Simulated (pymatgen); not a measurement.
# X-ray and neutron powder patterns of VSe

VSe in the tetragonal space group P4/nmm, with a = 3.629 Å and c = 6.572 Å (computed by DFT). The two patterns below are simulations from the same structure, for Cu Kα₁ radiation (1.5406 Å) and neutrons of 2.0775 Å (without magnetic scattering). The axis d doesn’t depend on the wavelength, so lines of the same planes stand at the same place.

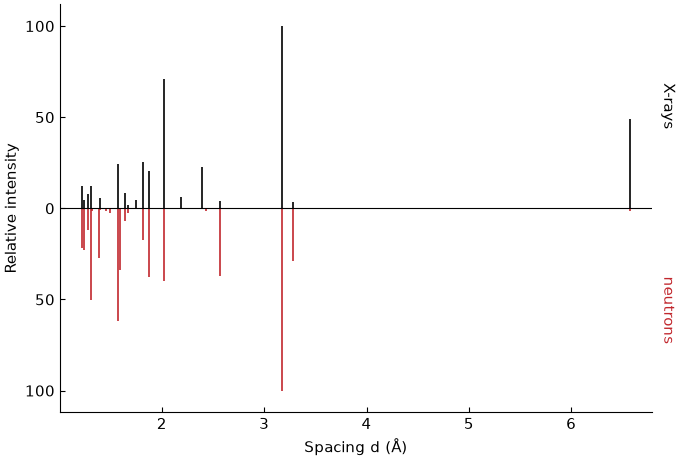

(101), at d = 3.177 Å, is the strongest line with both in the range shown. (213) goes from 12 % with X-rays to 50 % with neutrons. (001) goes from 49 % with X-rays to 2 % with neutrons. X-rays scatter from electrons, so Se with 34 of them outweighs V with 23, and the atoms' scattering falls off towards small d. Neutrons scatter from nuclei, without such a fall-off, and with scattering lengths that have nothing to do with the number of electrons: 8.0 fm for Se and −0.4 fm for V. The negative sign of V means a phase opposite to that of the other nuclei. Both patterns are scaled to their strongest line in the range shown; lines under about 2 % are missing. The structure is taken as given: this run doesn't tell whether it is the form that the compound takes at room conditions.

Measured cost of the runs behind these results (pymatgen, VSe), all on 1 thread of Arm Neoverse V1, shared host:

| run | wall time |
| --- | --- |
| X-ray powder pattern | 1.6 s |
| neutron powder pattern | 1.6 s |
